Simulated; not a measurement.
Below: the site moment of CrO2, space group Pnnm.

Computed with an electronic-structure code: PBEsol with U = 2.8 eV on Cr d; plane-wave spin-polarised DFT, collinear, default PAW files, self-consistent single point. Settings: cutoff 420 eV, 6×3×8 k-mesh, Fermi-Dirac occupations, smearing width 0.02 eV, search for lower states off, initial order antiferro q=(0,1/2,0) +-+-, supercell matrix ([1, 0, 0], [0, 2, 0], [0, 0, 1]), start orbitals matrices of the lowest run so far, PAW set soft 2, starting moments 3 -3 3 -3 0 0 0 0 0 0 0 0 μB. The program's warnings: filled band counts differ across k points. Functional: PBEsol with U = 2.8 eV on Cr d. The state is antiferromagnetic and need not be the lowest. The cell is a computed entry of a database, at its computed volume; whether it is the phase that this substance takes at low temperature was not checked, so the results belong to this structure alone. The program's own search for lower states was off in the run that this rests on.

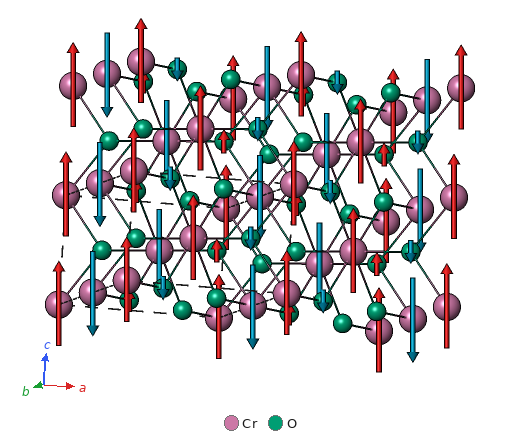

Site moment as arrows, the longest 1.93 μB. Up and down stand for the sign. Arrows give size and sign along the axis of quantisation, drawn up and down the page. Each arrow also spans its atom, so small moments look longer than they are. The two directions have two colours. 2×1×2 cells are drawn. Some periodic images of atoms are drawn too.

Q: Read off the main features.

Of the site moment by atom, the largest in size is 1.93 μB, on Cr1. Opposed moments of equal size cancel, so the cell has no net moment.

Run time: 15 s on 4 threads of Arm Neoverse V1, shared host (SCF, PBEsol+U, spin-polarised, CrO2, 12 atoms, k-mesh 6×3×8, cutoff 420 eV).

[Hosts, paths, dates, database ids (printed as entryN), source tags and the programs' standing remarks are cut or masked in the printed files.]

[Where a cell is said to come from a database of computed structures, the database is the Materials Project.]
